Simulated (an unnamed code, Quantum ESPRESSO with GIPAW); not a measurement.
**Solid-state NMR of AlCl3 by GIPAW**

Wanted: NMR shieldings for each site of AlCl3.

Calculated with Quantum ESPRESSO with GIPAW 8.0dev (patched build); DFT, PBEsol, plane-wave PAW (pslibrary 1.0.0 recipes), scalar-relativistic, GIPAW; a patched development version of the program.

### 1. The starting structure

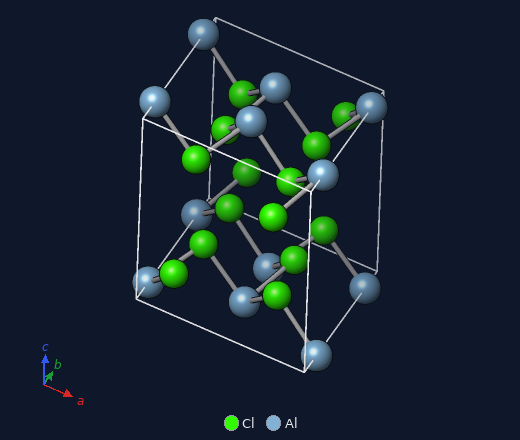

The cell as given, slightly off an axis (chlorine green, aluminium light blue). This picture shows the conventional cell, with its axes. Some periodic images of atoms are drawn too.

The cell is an entry of the Crystallography Open Database.

This structure had its atoms relaxed beforehand (DFT, PBEsol, plane-wave PAW (pslibrary 1.0.0 recipes), Quantum ESPRESSO with GIPAW), starting from the database entry, since shieldings follow bond lengths closely.

### 2. Ground state

First the ground state. The response equations take the occupied wavefunctions as exact, so conv_thr is set much tighter than for an energy. No empty states are asked for: the response is solved without them. The mesh has a spacing of 0.43 Å⁻¹ at most. The PAW files were made with ld1.x from the pslibrary 1.0.0 recipes, with GIPAW reconstruction switched on.

scf.in reads:

```
&control
  calculation = 'scf'
  prefix = 'x'
  outdir = './tmp/'
  pseudo_dir = './'
/
&system
  ibrav = 0
  nat = 8
  ntyp = 2
  ecutwfc = 55
  ecutrho = 330
  nbnd = 24
/
&electrons
  conv_thr = 1.0d-10
  mixing_beta = 0.7
  electron_maxstep = 100
/
ATOMIC_SPECIES
  Cl 35.450 Cl.pbesol-n-kjpaw_psl.1.0.0-gipaw.UPF
  Al 26.982 Al.pbesol-n-kjpaw_psl.1.0.0-gipaw.UPF
CELL_PARAMETERS angstrom
  2.95700000 -5.11700000 0.00000000
  2.95700000 5.11700000 0.00000000
  -1.92533108 0.00000000 5.83875023
ATOMIC_POSITIONS crystal
  Cl 0.78414190 0.78414190 0.77209043
  Cl 0.21585810 0.21585810 0.22790957
  Cl 0.42646723 0.06951725 0.77384515
  Cl 0.93048275 0.57353277 0.22615485
  Cl 0.57353277 0.93048275 0.22615485
  Cl 0.06951725 0.42646723 0.77384515
  Al 0.16656727 0.83343273 0.00000000
  Al 0.83343273 0.16656727 0.00000000
K_POINTS automatic
  3 3 3 0 0 0
```

Command:

```bash
mpirun -np 4 pw.x -nk 4 -in scf.in > scf.out
```

Output:

```text
using ibrav=0 with symmetry is DISCOURAGED, use correct ibrav instead

     bravais-lattice index     =            0
     lattice parameter (alat)  =      11.1682  a.u.
     unit-cell volume          =    1192.3760 (a.u.)^3
     number of atoms/cell      =            8
     number of atomic types    =            2
     number of electrons       =        48.00
     number of Kohn-Sham states=           24
     kinetic-energy cutoff     =      55.0000  Ry
     charge density cutoff     =     330.0000  Ry
     scf convergence threshold =      1.0E-10
     mixing beta               =       0.7000
     number of iterations used =            8  plain     mixing
     Exchange-correlation= SLA-PW-PSX-PSC
                           (   1   4  10   8   0   0   0)
[...]
Cl                7.00    35.45000     Cl( 1.00)
     Al                3.00    26.98200     Al( 1.00)

      4 Sym. Ops., with inversion, found
[...]
number of k points=    10
[...]
Dense  grid:   120683 G-vectors     FFT dimensions: (  72,  72,  72)

     Smooth grid:    65749 G-vectors     FFT dimensions: (  54,  54,  60)

     Check: negative core charge=   -0.000001

     Initial potential from superposition of free atoms

     starting charge      47.9956, renormalised to      48.0000
     Starting wfcs are   32 randomized atomic wfcs

     Self-consistent Calculation

     iteration #  1     ecut=    55.00 Ry     beta= 0.70
     Davidson diagonalization with overlap
     ethr =  1.00E-02,  avg # of iterations =  2.0

     Threshold (ethr) on eigenvalues was too large:
     Diagonalizing with lowered threshold

     Davidson diagonalization with overlap
     ethr =  3.59E-04,  avg # of iterations =  3.2

     total energy              =    -545.40782545 Ry
     estimated scf accuracy    <       0.15204135 Ry

     iteration #  2     ecut=    55.00 Ry     beta= 0.70
     Davidson diagonalization with overlap
     ethr =  3.17E-04,  avg # of iterations =  2.3

     total energy              =    -545.44517579 Ry
     estimated scf accuracy    <       0.02782012 Ry

     iteration #  3     ecut=    55.00 Ry     beta= 0.70
[...]
total energy              =    -545.45033349 Ry
     estimated scf accuracy    <       0.00138962 Ry

[...]
total energy              =    -545.45073431 Ry
[...]
iteration # 10     ecut=    55.00 Ry     beta= 0.70
     Davidson diagonalization with overlap
     ethr =  5.01E-12,  avg # of iterations =  4.2

     total energy              =    -545.45073431 Ry
     estimated scf accuracy    <          3.8E-10 Ry

     iteration # 11     ecut=    55.00 Ry     beta= 0.70
     Davidson diagonalization with overlap
     ethr =  7.96E-13,  avg # of iterations =  2.0

     End of self-consistent calculation
     [one-electron energies left out]

!    total energy              =    -545.45073431 Ry
     total all-electron energy =     -6500.044624 Ry
     estimated scf accuracy    <          3.4E-11 Ry

     The total energy is the sum of the following terms:
     one-electron contribution =     -25.59441377 Ry
     hartree contribution      =      36.34461425 Ry
     xc contribution           =     -69.73679788 Ry
     ewald contribution        =    -154.26956652 Ry
     one-center paw contrib.   =    -332.19457040 Ry

     convergence has been achieved in  11 iterations
[...]
JOB DONE.
```

The job ended after 34 s (4 MPI ranks of Arm Neoverse V1, shared host; peak memory 0.94 GiB; 2.3 min of CPU time).

It converged in 11 cycles to an estimated accuracy of 3e-11 Ry, on 10 irreducible k-points.

### 3. Shieldings

A uniform field breaks periodicity, so gipaw.x applies it as a wave of small q and takes the limit. It solves for the first-order states, builds the induced current and gets the field at each nucleus by Biot–Savart; the PAW spheres add what the smooth waves miss near the nuclei. pawproj makes the reconstruction use the PAW data sets' own projectors.

nmr.in reads:

```
&inputgipaw
  job = 'nmr'
  prefix = 'x'
  tmp_dir = './tmp/'
  restart_mode = 'from_scratch'
  verbosity = 'low'
  q_gipaw = 0.01
  spline_ps = .true.
  conv_threshold = 1.0d-14
  use_nmr_macroscopic_shape = .false.
  pawproj(1) = .true.
  pawproj(2) = .true.
/
```

Command:

```bash
mpirun -np 4 gipaw.x -in nmr.in > nmr.out
```

Output:

```text
[banner, memory and clock lines left out]
[a note of our patched build left out]

     Parallelizing q-star over 1 images

     IMPORTANT: XC functional enforced from input :
     Exchange-correlation= PBESOL
                           (   1   4  10   8   0   0   0)
     Any further DFT definition will be discarded
     Please, verify this is what you really want

     Check: negative core charge=   -0.000001
[...]
alpha_pv=     29.5719 eV

     spline_ps is .false., expect some extrapolation errors

     q-space interpolation up to    66.00 Rydberg

     GIPAW job: nmr
     NMR macroscopic correction: no
[...]
Computing the magnetic susceptibility     isolve=0    ethr=  0.1000E-13
     Starting from scratch
     k-point #    1 of    10      pool #  1    cpu time:       1.3
[...]
End of magnetic susceptibility calculation

     f-sum rule (1st term):
           -51.8476          0.0000         -0.0016
            -0.0000        -51.8450          0.0000
            -0.0016          0.0000        -51.8247

     f-sum rule (2nd term):
            -0.8727          0.0000         -0.0000
             0.0000         -0.8726          0.0000
            -0.0000          0.0000         -0.8862

     f-sum rule (should be   -52.7005):
           -52.7203          0.0000         -0.0016
            -0.0000        -52.7176          0.0000
            -0.0016          0.0000        -52.7110

[... susceptibilities left out ...]
     Contributions to the NMR chemical shifts: -------------------------------

     Macroscopic shape contribution in ppm:                    0.00
             0.0000          0.0000          0.0000
             0.0000          0.0000          0.0000
             0.0000          0.0000          0.0000

     Core contribution in ppm:

     Atom  1  Cl  pos: (  0.533149 -0.000000  0.762788)  core sigma:        1049.87
     Atom  2  Cl  pos: (  0.141758 -0.000000  0.225164)  core sigma:        1049.87
     Atom  3  Cl  pos: ( -0.003939 -0.309057  0.764522)  core sigma:        1049.87
     Atom  4  Cl  pos: (  0.678847 -0.309057  0.223430)  core sigma:        1049.87
     Atom  5  Cl  pos: (  0.678847  0.309057  0.223430)  core sigma:        1049.87
     Atom  6  Cl  pos: ( -0.003939  0.309057  0.764522)  core sigma:        1049.87
     Atom  7  Al  pos: (  0.500342  0.577391  0.000000)  core sigma:         765.91
     Atom  8  Al  pos: (  0.500342 -0.577391  0.000000)  core sigma:         765.91

     Bare contribution in ppm:

     Atom  1  Cl  pos: (  0.533149 -0.000000  0.762788)  bare sigma:          46.99
[...]
Atom  2  Cl  pos: (  0.141758 -0.000000  0.225164)  bare sigma:          46.99
[...]
Atom  3  Cl  pos: ( -0.003939 -0.309057  0.764522)  bare sigma:          46.63
[...]
Atom  4  Cl  pos: (  0.678847 -0.309057  0.223430)  bare sigma:          46.63
[...]
Atom  5  Cl  pos: (  0.678847  0.309057  0.223430)  bare sigma:          46.63
[...]
Atom  6  Cl  pos: ( -0.003939  0.309057  0.764522)  bare sigma:          46.63
[...]
Atom  7  Al  pos: (  0.500342  0.577391  0.000000)  bare sigma:         -18.08
[...]
Atom  8  Al  pos: (  0.500342 -0.577391  0.000000)  bare sigma:         -18.08
[...]
Diamagnetic contribution in ppm:

     Atom  1  Cl  pos: (  0.533149 -0.000000  0.762788)  dia sigma:          -8.05
[...]
Atom  2  Cl  pos: (  0.141758 -0.000000  0.225164)  dia sigma:          -8.05
[...]
Atom  3  Cl  pos: ( -0.003939 -0.309057  0.764522)  dia sigma:          -8.05
[...]
Atom  4  Cl  pos: (  0.678847 -0.309057  0.223430)  dia sigma:          -8.05
[...]
Atom  5  Cl  pos: (  0.678847  0.309057  0.223430)  dia sigma:          -8.05
[...]
Atom  6  Cl  pos: ( -0.003939  0.309057  0.764522)  dia sigma:          -8.05
[...]
Atom  7  Al  pos: (  0.500342  0.577391  0.000000)  dia sigma:           1.92
[...]
Atom  8  Al  pos: (  0.500342 -0.577391  0.000000)  dia sigma:           1.92
[...]
Paramagnetic contribution in ppm:

     Atom  1  Cl  pos: (  0.533149 -0.000000  0.762788)  para sigma:        -656.57
[...]
Atom  2  Cl  pos: (  0.141758 -0.000000  0.225164)  para sigma:        -656.57
[...]
Atom  3  Cl  pos: ( -0.003939 -0.309057  0.764522)  para sigma:        -659.20
[...]
Atom  4  Cl  pos: (  0.678847 -0.309057  0.223430)  para sigma:        -659.20
[...]
Atom  5  Cl  pos: (  0.678847  0.309057  0.223430)  para sigma:        -659.20
[...]
Atom  6  Cl  pos: ( -0.003939  0.309057  0.764522)  para sigma:        -659.20
[...]
Atom  7  Al  pos: (  0.500342  0.577391  0.000000)  para sigma:        -224.53
[...]
Atom  8  Al  pos: (  0.500342 -0.577391  0.000000)  para sigma:        -224.53
[...]
Paramagnetic US occ-occ contribution in ppm:

     Atom  1  Cl  pos: (  0.533149 -0.000000  0.762788)  para_oo sigma:          -0.77
[...]
Atom  2  Cl  pos: (  0.141758 -0.000000  0.225164)  para_oo sigma:          -0.77
[...]
Atom  3  Cl  pos: ( -0.003939 -0.309057  0.764522)  para_oo sigma:          -0.77
[...]
Atom  4  Cl  pos: (  0.678847 -0.309057  0.223430)  para_oo sigma:          -0.77
[...]
Atom  5  Cl  pos: (  0.678847  0.309057  0.223430)  para_oo sigma:          -0.77
[...]
Atom  6  Cl  pos: ( -0.003939  0.309057  0.764522)  para_oo sigma:          -0.77
[...]
Atom  7  Al  pos: (  0.500342  0.577391  0.000000)  para_oo sigma:          -0.74
[...]
Atom  8  Al  pos: (  0.500342 -0.577391  0.000000)  para_oo sigma:          -0.74
[...]
Paramagnetic US L_R Q_R contribution in ppm:

     Atom  1  Cl  pos: (  0.533149 -0.000000  0.762788)  para_lq sigma:         160.67
[...]
Atom  2  Cl  pos: (  0.141758 -0.000000  0.225164)  para_lq sigma:         160.67
[...]
Atom  3  Cl  pos: ( -0.003939 -0.309057  0.764522)  para_lq sigma:         160.63
[...]
Atom  4  Cl  pos: (  0.678847 -0.309057  0.223430)  para_lq sigma:         160.63
[...]
Atom  5  Cl  pos: (  0.678847  0.309057  0.223430)  para_lq sigma:         160.63
[...]
Atom  6  Cl  pos: ( -0.003939  0.309057  0.764522)  para_lq sigma:         160.63
[...]
Atom  7  Al  pos: (  0.500342  0.577391  0.000000)  para_lq sigma:           7.93
[...]
Atom  8  Al  pos: (  0.500342 -0.577391  0.000000)  para_lq sigma:           7.93
[...]
Total NMR chemical shifts in ppm: ---------------------------------------
     (adopting the Simpson convention for anisotropy and asymmetry)-----------

     Atom  1  Cl  pos: (  0.533149 -0.000000  0.762788)  Total sigma:         592.13
           507.9437          0.0000         84.7209
            -0.0000        705.3287         -0.0000
            90.5674          0.0000        563.1313

     Cl      1    anisotropy:   -222.72    eta:    0.5247
[...]
Atom  2  Cl  pos: (  0.141758 -0.000000  0.225164)  Total sigma:         592.13
[... its tensor is left out ...]
     Atom  3  Cl  pos: ( -0.003939 -0.309057  0.764522)  Total sigma:         589.11
           650.4791        -85.2059        -43.3048
           -84.6533        555.4617        -75.8846
           -46.6550        -80.5927        561.3829

     Cl      3    anisotropy:   -225.05    eta:    0.4821
[...]
Atom  4  Cl  pos: (  0.678847 -0.309057  0.223430)  Total sigma:         589.11
[... its tensor is left out ...]
     Atom  5  Cl  pos: (  0.678847  0.309057  0.223430)  Total sigma:         589.11
[... its tensor is left out ...]
     Atom  6  Cl  pos: ( -0.003939  0.309057  0.764522)  Total sigma:         589.11
[... its tensor is left out ...]
     Atom  7  Al  pos: (  0.500342  0.577391  0.000000)  Total sigma:         532.40
           535.6013         -0.0000          0.0004
            -0.0000        535.5860          0.0000
             0.1172         -0.0000        526.0192

     Al      7    anisotropy:     -9.58    eta:    0.0025
[...]
Atom  8  Al  pos: (  0.500342 -0.577391  0.000000)  Total sigma:         532.40
[... its tensor is left out ...]
```

The job ended after 6.9 min (4 MPI ranks; peak memory 0.56 GiB).

The f-sum rule is met to 0.020 of 52.7 (0.04 %). Converged shieldings require that this miss be small, but a small miss does not prove them.

From the symmetric part of each tensor, with principal values σ11 ≤ σ22 ≤ σ33: σ_iso is their mean, the span is σ33 − σ11 and the skew 3(σ_iso − σ22)/span. (gipaw.x prints an anisotropy in another convention.)

| site | atom no. | atoms in cell | σ_iso (ppm) | span (ppm) | skew |
| --- | --- | --- | --- | --- | --- |
| Cl(1) | 1 | 2 | 592.1 | 261.7 | -0.40 |
| Cl(2) | 3 | 4 | 589.1 | 261.2 | -0.45 |
| Al | 7 | 2 | 532.4 | 9.6 | -1.00 |

The macroscopic shape term is switched off. For a spherical sample the valence susceptibility of this run would add about 10 ppm to every site, a rough estimate, since the susceptibility converges slowly and lacks part of the PAW terms. Differences within the crystal don't depend on it, but shieldings of different compounds can't be compared to better than a few ppm without it.

In this run the largest span is that of Cl(1) (site symmetry m), with principal values 443.7, 627.4 and 705.3 ppm.

How the isotropic values are made up (ppm). The core part is that of the free atom's core; bare is the current of the smooth valence states; the last two are what the PAW spheres add to the diamagnetic and the paramagnetic current:

| site | core | bare | reconstruction, dia | reconstruction, para |
| --- | --- | --- | --- | --- |
| Cl(1) | 1049.9 | 47.0 | -8.1 | -496.7 |
| Cl(2) | 1049.9 | 46.6 | -8.1 | -499.3 |
| Al | 765.9 | -18.1 | 1.9 | -217.3 |

27Al and 35Cl also have a quadrupolar coupling here. It is not given: on PAW files the efg job of this gipaw.x leaves out the augmentation charge of neighbouring atoms and can miss by tens of per cent.

### 4. Sites, surroundings and shifts

Covalently bonded atoms count as neighbours within 1.18 times the sum of their radii. Otherwise a cation's neighbours lie within 1.2 times its shortest bond (1.3 for large cations, each anion's radius taken off where they differ), and an anion's are the cations that count it.

| site | atom no. | atoms in cell | surroundings | bonds (Å) | σ_iso (ppm) |
| --- | --- | --- | --- | --- | --- |
| Cl(1) | 1 | 2 | bound to Al2 | 2.319 | 592.1 |
| Cl(2) | 3 | 4 | bound to Al2 | 2.318 | 589.1 |
| Al | 7 | 2 | AlCl6 | 2.318 | 532.4 |

The 2 Cl sites spread over 3.0 ppm in shielding, from Cl(2) (least shielded) to Cl(1).

### 5. Cost against result

Each row names what was changed: another mesh tests the sampling of the zone; another functional shows how far the paramagnetic term hangs on the exchange-correlation form; another cutoff tests the basis.

Changes of σ_iso (ppm) against the run above (PBEsol, cutoffs 55 and 330 Ry, mesh 3×3×3, 30 min). Times are CPU times of pw.x and gipaw.x together, on 4 MPI ranks of Arm Neoverse V1, shared host; on a shared host they are rough. A run is marked as doubtful where the f-sum miss passes 0.015 electrons, or that much for each three atoms in larger cells (with Tl, Pb, Hg, Bi or Sn a third of that, or a mesh spacing over 0.26 Å⁻¹), or where the susceptibility is unphysically large.

| run | CPU time | f-sum miss | Cl(1) | Cl(2) | Al |
| --- | --- | --- | --- | --- | --- |
| mesh 4×4×3 | 52 min | 0.0055 | +7.6 | +7.4 | +0.3 |
| LDA | 31 min | 0.023 | -33.9 | -33.9 | -11.4 |
| cutoffs 40 and 240 Ry (coarse on purpose) | 17 min | 0.021 | -0.0 | -0.0 | -0.0 |
| mesh 2×2×2 (marked) | 18 min | 0.35 | -94.0 | -83.5 | -5.5 |

The largest move is -94.0 ppm, on Cl(1), from mesh 2×2×2.

### 6. Outcome

- 27Al shielding without shape term: 532.4 ppm
- 35Cl shielding without shape term: 589.1, 592.1 ppm

What this shows: 27Al has one site (AlCl6), with isotropic shielding 532.4 ppm (shape term left out). A shift needs a reference, δ = σ_ref − σ, fixed on measured compounds; for 27Al of this kind at this level too few were at hand, or they scattered too widely about a line, so none is given. Going to mesh 4×4×3 changes no isotropic shielding by more than 7.6 ppm, a first measure of the error left in that respect. A higher cutoff was not carried through on these files. The cheaper run with cutoffs 40 and 240 Ry takes about 55 % of the time and is off by 0.0070 ppm on Al. The largest change with the functional is 33.9 ppm in absolute shielding; part of that drops out once each functional has its own reference line. This build of gipaw.x prints that it is not audited and that its numbers are no references by themselves. It also reports spline_ps as false although the input sets it; why was not traced.

[Banner, clock, file and message-heading lines were taken out of the pw.x and gipaw.x logs.]

[Logs are printed without paths, hosts, clocks, repeated set-up lines and the standing remarks that a program may print on its own settings, such as how far it seeks lower states.]

[Hosts, paths, dates, database ids (printed as entryN), source tags and the programs' standing remarks are cut or masked in the printed files.]

[Where no reference line passes its bar on scatter, no shift is given, so a measured shift of this compound may stand uncompared.]
